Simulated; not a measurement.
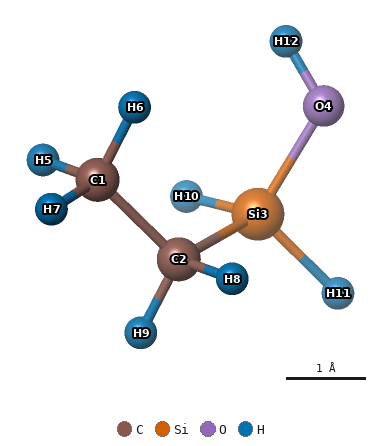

The input geometry (ball-and-stick view, seen at a tilt; atoms are numbered from 1 in the order of the input).

## Molecular dynamics, with input and output: C2H8OSi (part 1 of 2)

C2H8OSi, SMILES CC[SiH2]O, computed with RKS revPBE-d3bjatm/def2-SVP.

The geometry comes from this level: PBE0-D4/def2-TZVP. Figures and captions count atoms from 1; the log counts them from 0 in places.

Input
```yaml
crystal:
  periodic: [false, false, false]
  atoms:
    - {symbol: C, position_ang: [-1.462032, -0.315082, -0.130353]}
    - {symbol: C, position_ang: [-0.193108, -0.595223, 0.670555]}
    - {symbol: Si, position_ang: [1.348053, 0.138237, -0.088584]}
    - {symbol: O, position_ang: [1.257971, 1.782743, -0.229554]}
    - {symbol: H, position_ang: [-1.384698, -0.701280, -1.150781]}
    - {symbol: H, position_ang: [-1.659094, 0.758335, -0.198744]}
    - {symbol: H, position_ang: [-2.341424, -0.775269, 0.326842]}
    - {symbol: H, position_ang: [-0.292139, -0.210908, 1.691680]}
    - {symbol: H, position_ang: [-0.031104, -1.675825, 0.767170]}
    - {symbol: H, position_ang: [1.555764, -0.473528, -1.435514]}
    - {symbol: H, position_ang: [2.530594, -0.124909, 0.769110]}
    - {symbol: H, position_ang: [0.748118, 2.137609, -0.957929]}
basis:
  gaussian: {orbitals: def2-SVP}
hamiltonian: {xc: {name: revPBE}, dispersion: d3bjatm}
md: {timestep: 1 fs, n_steps: 50, ensemble: nvt_nose_hoover, temperature: 500, initial_velocities: maxwell_boltzmann, seed: 623}
```

Run on 4 threads of INTEL XEON PLATINUM @ 2.30GHz, 23 GiB of memory available, shared host.

Run as:
```bash
dft run in.yaml --threads 4 --pin off --events-out ev --progress --plain --max-ram 10444MiB
```

Output
```
Functional definition: revPBE
  name "revPBE"
  cite "Zhang & Yang, Phys. Rev. Lett. 80, 890 (1998) doi:10.1103/PhysRevLett.80.890"
  cite "Perdew, Burke & Ernzerhof, Phys. Rev. Lett. 77, 3865 (1996) doi:10.1103/PhysRevLett.77.3865"
  parameter kappa = 1.245
  parameter beta = 0.06672455060314922
  exchange = pbe_x(kappa = kappa, mu = beta*pi^2/3)
  correlation = pbe_c(beta = beta)
1119 factors; their error is unknown
mean field evaluation 1: about -12109.2761 eV, gradient 7.5e1 eV
mean field evaluation 2: about -12081.6981 eV, gradient 1.3e2 eV
mean field evaluation 4: about -12121.3436 eV, gradient 1.0e1 eV
mean field evaluation 8: about -12121.5649 eV, gradient 1.5e-1 eV
mean field evaluation 16: about -12121.5036 eV, gradient 1.8e-4 eV
mean field -12121.50355527 eV, -445.4570394061 hartree, gradient 5.3e-5 eV, S^2 0.000000; 0 other end points of the search recorded, 0 dependent functions left out
the calculation of the forces begins
reference -12121.50359830 eV, -445.4570409871 hartree; 21, 21 occupied and 79, 79 virtual orbitals, 1119 factors
md step     0: t =     0.00 fs  T =   500.0 K  F+E_penalty+E_count = -12122.07640343 eV  E_kin = 0.646300 eV  conserved = -12121.43010344 eV  (27 SCF iters)
these checks for a lower state are left out or cut short: starts, cluster_reference, orbital_swaps, neighbouring_geometries, increment
1119 factors; their error is unknown
mean field -12121.45257972 eV, -445.4551660892 hartree, gradient 1.1e-5 eV, S^2 0.000000; 0 other end points of the search recorded, 0 dependent functions left out
the calculation of the forces begins
reference -12121.45262280 eV, -445.4551676721 hartree; 21, 21 occupied and 79, 79 virtual orbitals, 1119 factors
md step     1: t =     1.00 fs  T =   464.7 K  F+E_penalty+E_count = -12122.02782900 eV  E_kin = 0.600684 eV  conserved = -12121.42714578 eV  (30 SCF iters, 3 dispersion substeps)
[... from here on the SCF iterations and repeated set-up lines of each step are left out, up to the last step ...]
md step     2: t =     2.00 fs  T =   424.1 K  F+E_penalty+E_count = -12121.97385737 eV  E_kin = 0.548200 eV  conserved = -12121.42566715 eV  (30 SCF iters, 3 dispersion substeps)
md step     3: t =     3.00 fs  T =   394.4 K  F+E_penalty+E_count = -12121.93679591 eV  E_kin = 0.509826 eV  conserved = -12121.42700398 eV  (30 SCF iters, 3 dispersion substeps)
md step     4: t =     4.00 fs  T =   364.9 K  F+E_penalty+E_count = -12121.89988328 eV  E_kin = 0.471707 eV  conserved = -12121.42825391 eV  (30 SCF iters, 3 dispersion substeps)
md step     5: t =     5.00 fs  T =   323.5 K  F+E_penalty+E_count = -12121.84544648 eV  E_kin = 0.418098 eV  conserved = -12121.42748897 eV  (30 SCF iters, 3 dispersion substeps)
md step     6: t =     6.00 fs  T =   277.4 K  F+E_penalty+E_count = -12121.78387837 eV  E_kin = 0.358516 eV  conserved = -12121.42558582 eV  (30 SCF iters, 3 dispersion substeps)
md step     7: t =     7.00 fs  T =   247.2 K  F+E_penalty+E_count = -12121.74329092 eV  E_kin = 0.319494 eV  conserved = -12121.42412222 eV  (30 SCF iters, 3 dispersion substeps)
md step     8: t =     8.00 fs  T =   248.3 K  F+E_penalty+E_count = -12121.74501766 eV  E_kin = 0.320952 eV  conserved = -12121.42451935 eV  (30 SCF iters, 3 dispersion substeps)
md step     9: t =     9.00 fs  T =   275.2 K  F+E_penalty+E_count = -12121.78194724 eV  E_kin = 0.355685 eV  conserved = -12121.42688664 eV  (30 SCF iters, 3 dispersion substeps)
md step    10: t =    10.00 fs  T =   302.6 K  F+E_penalty+E_count = -12121.81902161 eV  E_kin = 0.391089 eV  conserved = -12121.42877850 eV  (30 SCF iters, 3 dispersion substeps)
md step    11: t =    11.00 fs  T =   312.1 K  F+E_penalty+E_count = -12121.82997952 eV  E_kin = 0.403440 eV  conserved = -12121.42765204 eV  (30 SCF iters, 3 dispersion substeps)
md step    12: t =    12.00 fs  T =   316.3 K  F+E_penalty+E_count = -12121.83243642 eV  E_kin = 0.408821 eV  conserved = -12121.42503229 eV  (30 SCF iters, 3 dispersion substeps)
md step    13: t =    13.00 fs  T =   339.8 K  F+E_penalty+E_count = -12121.86303754 eV  E_kin = 0.439172 eV  conserved = -12121.42563162 eV  (31 SCF iters, 3 dispersion substeps)
md step    14: t =    14.00 fs  T =   375.1 K  F+E_penalty+E_count = -12121.91220565 eV  E_kin = 0.484899 eV  conserved = -12121.42948232 eV  (30 SCF iters, 3 dispersion substeps)
md step    15: t =    15.00 fs  T =   384.0 K  F+E_penalty+E_count = -12121.92492804 eV  E_kin = 0.496382 eV  conserved = -12121.43118359 eV  (30 SCF iters, 3 dispersion substeps)
md step    16: t =    16.00 fs  T =   348.2 K  F+E_penalty+E_count = -12121.87559163 eV  E_kin = 0.450045 eV  conserved = -12121.42865127 eV  (30 SCF iters, 3 dispersion substeps)
md step    17: t =    17.00 fs  T =   292.7 K  F+E_penalty+E_count = -12121.79997930 eV  E_kin = 0.378399 eV  conserved = -12121.42512120 eV  (30 SCF iters, 3 dispersion substeps)
md step    18: t =    18.00 fs  T =   255.9 K  F+E_penalty+E_count = -12121.75071966 eV  E_kin = 0.330826 eV  conserved = -12121.42383653 eV  (29 SCF iters, 3 dispersion substeps)
md step    19: t =    19.00 fs  T =   253.4 K  F+E_penalty+E_count = -12121.74824783 eV  E_kin = 0.327513 eV  conserved = -12121.42508454 eV  (30 SCF iters, 3 dispersion substeps)
md step    20: t =    20.00 fs  T =   271.6 K  F+E_penalty+E_count = -12121.77382894 eV  E_kin = 0.351069 eV  conserved = -12121.42756259 eV  (30 SCF iters, 3 dispersion substeps)
md step    21: t =    21.00 fs  T =   283.3 K  F+E_penalty+E_count = -12121.79009096 eV  E_kin = 0.366147 eV  conserved = -12121.42925937 eV  (30 SCF iters, 3 dispersion substeps)
md step    22: t =    22.00 fs  T =   271.5 K  F+E_penalty+E_count = -12121.77326631 eV  E_kin = 0.350992 eV  conserved = -12121.42813435 eV  (30 SCF iters, 3 dispersion substeps)
md step    23: t =    23.00 fs  T =   249.5 K  F+E_penalty+E_count = -12121.74131200 eV  E_kin = 0.322516 eV  conserved = -12121.42519943 eV  (30 SCF iters, 3 dispersion substeps)
md step    24: t =    24.00 fs  T =   246.1 K  F+E_penalty+E_count = -12121.73592418 eV  E_kin = 0.318078 eV  conserved = -12121.42479974 eV  (30 SCF iters, 3 dispersion substeps)
md step    25: t =    25.00 fs  T =   265.1 K  F+E_penalty+E_count = -12121.76267057 eV  E_kin = 0.342621 eV  conserved = -12121.42760624 eV  (30 SCF iters, 3 dispersion substeps)
md step    26: t =    26.00 fs  T =   278.9 K  F+E_penalty+E_count = -12121.78180356 eV  E_kin = 0.360548 eV  conserved = -12121.42948766 eV  (31 SCF iters, 3 dispersion substeps)
md step    27: t =    27.00 fs  T =   267.0 K  F+E_penalty+E_count = -12121.76459848 eV  E_kin = 0.345157 eV  conserved = -12121.42838425 eV  (30 SCF iters, 3 dispersion substeps)
md step    28: t =    28.00 fs  T =   239.5 K  F+E_penalty+E_count = -12121.72578158 eV  E_kin = 0.309598 eV  conserved = -12121.42581821 eV  (30 SCF iters, 3 dispersion substeps)
md step    29: t =    29.00 fs  T =   223.7 K  F+E_penalty+E_count = -12121.70322645 eV  E_kin = 0.289162 eV  conserved = -12121.42436506 eV  (30 SCF iters, 3 dispersion substeps)
md step    30: t =    30.00 fs  T =   235.4 K  F+E_penalty+E_count = -12121.71877918 eV  E_kin = 0.304293 eV  conserved = -12121.42548117 eV  (30 SCF iters, 3 dispersion substeps)
md step    31: t =    31.00 fs  T =   262.0 K  F+E_penalty+E_count = -12121.75534369 eV  E_kin = 0.338665 eV  conserved = -12121.42846208 eV  (30 SCF iters, 3 dispersion substeps)
md step    32: t =    32.00 fs  T =   271.4 K  F+E_penalty+E_count = -12121.76859825 eV  E_kin = 0.350849 eV  conserved = -12121.43041353 eV  (30 SCF iters, 3 dispersion substeps)
md step    33: t =    33.00 fs  T =   245.8 K  F+E_penalty+E_count = -12121.73235310 eV  E_kin = 0.317667 eV  conserved = -12121.42823655 eV  (30 SCF iters, 3 dispersion substeps)
md step    34: t =    34.00 fs  T =   210.7 K  F+E_penalty+E_count = -12121.68167058 eV  E_kin = 0.272384 eV  conserved = -12121.42365262 eV  (30 SCF iters, 3 dispersion substeps)
md step    35: t =    35.00 fs  T =   212.4 K  F+E_penalty+E_count = -12121.68273266 eV  E_kin = 0.274540 eV  conserved = -12121.42334856 eV  (30 SCF iters, 3 dispersion substeps)
md step    36: t =    36.00 fs  T =   253.3 K  F+E_penalty+E_count = -12121.73947120 eV  E_kin = 0.327363 eV  conserved = -12121.42817002 eV  (30 SCF iters, 3 dispersion substeps)
md step    37: t =    37.00 fs  T =   285.2 K  F+E_penalty+E_count = -12121.78269048 eV  E_kin = 0.368603 eV  conserved = -12121.43123423 eV  (30 SCF iters, 3 dispersion substeps)
md step    38: t =    38.00 fs  T =   273.5 K  F+E_penalty+E_count = -12121.76474018 eV  E_kin = 0.353566 eV  conserved = -12121.42948198 eV  (29 SCF iters, 3 dispersion substeps)
md step    39: t =    39.00 fs  T =   232.9 K  F+E_penalty+E_count = -12121.70765412 eV  E_kin = 0.301053 eV  conserved = -12121.42599400 eV  (30 SCF iters, 3 dispersion substeps)
md step    40: t =    40.00 fs  T =   200.2 K  F+E_penalty+E_count = -12121.66251454 eV  E_kin = 0.258756 eV  conserved = -12121.42411294 eV  (30 SCF iters, 3 dispersion substeps)
md step    41: t =    41.00 fs  T =   197.3 K  F+E_penalty+E_count = -12121.65846021 eV  E_kin = 0.255070 eV  conserved = -12121.42465976 eV  (30 SCF iters, 3 dispersion substeps)
md step    42: t =    42.00 fs  T =   218.8 K  F+E_penalty+E_count = -12121.68742671 eV  E_kin = 0.282839 eV  conserved = -12121.42685174 eV  (30 SCF iters, 3 dispersion substeps)
md step    43: t =    43.00 fs  T =   239.5 K  F+E_penalty+E_count = -12121.71546808 eV  E_kin = 0.309593 eV  conserved = -12121.42927140 eV  (29 SCF iters, 3 dispersion substeps)
md step    44: t =    44.00 fs  T =   234.2 K  F+E_penalty+E_count = -12121.70736241 eV  E_kin = 0.302717 eV  conserved = -12121.42924723 eV  (29 SCF iters, 3 dispersion substeps)
md step    45: t =    45.00 fs  T =   206.1 K  F+E_penalty+E_count = -12121.66631760 eV  E_kin = 0.266405 eV  conserved = -12121.42566802 eV  (29 SCF iters, 3 dispersion substeps)
md step    46: t =    46.00 fs  T =   191.6 K  F+E_penalty+E_count = -12121.64431121 eV  E_kin = 0.247684 eV  conserved = -12121.42345960 eV  (30 SCF iters, 3 dispersion substeps)
md step    47: t =    47.00 fs  T =   212.1 K  F+E_penalty+E_count = -12121.67245370 eV  E_kin = 0.274121 eV  conserved = -12121.42629311 eV  (30 SCF iters, 3 dispersion substeps)
md step    48: t =    48.00 fs  T =   240.9 K  F+E_penalty+E_count = -12121.71161768 eV  E_kin = 0.311350 eV  conserved = -12121.42953174 eV  (30 SCF iters, 3 dispersion substeps)
md step    49: t =    49.00 fs  T =   244.3 K  F+E_penalty+E_count = -12121.71387418 eV  E_kin = 0.315782 eV  conserved = -12121.42879048 eV  (30 SCF iters, 3 dispersion substeps)
these checks for a lower state are left out or cut short: starts, cluster_reference, orbital_swaps, neighbouring_geometries, increment
1119 factors; their error is unknown
mean field -12121.08801751 eV, -445.4417686749 hartree, gradient 1.4e-5 eV, S^2 0.000000; 0 other end points of the search recorded, 0 dependent functions left out
the calculation of the forces begins
reference -12121.08806072 eV, -445.4417702630 hartree; 21, 21 occupied and 79, 79 virtual orbitals, 1119 factors
1119 factors; their error is unknown
mean field evaluation 416: about -12121.1487 eV, gradient 3.3e-1 eV
mean field -12121.08801751 eV, -445.4417686749 hartree, gradient 1.9e-5 eV, S^2 0.000000; 1 other end points of the search recorded, 0 dependent functions left out
the calculation of the forces begins
reference -12121.08806072 eV, -445.4417702630 hartree; 21, 21 occupied and 79, 79 virtual orbitals, 1119 factors
md step    50: t =    50.00 fs  T =   227.3 K  F+E_penalty+E_count = -12121.68717511 eV  E_kin = 0.293801 eV  conserved = -12121.42550077 eV  (30 SCF iters, 3 dispersion substeps)
```

The run behind this (12 atoms in its input) needed 24 s on 4 threads of Intel Xeon Platinum 8581C. The machine was shared, and the program was a development build.
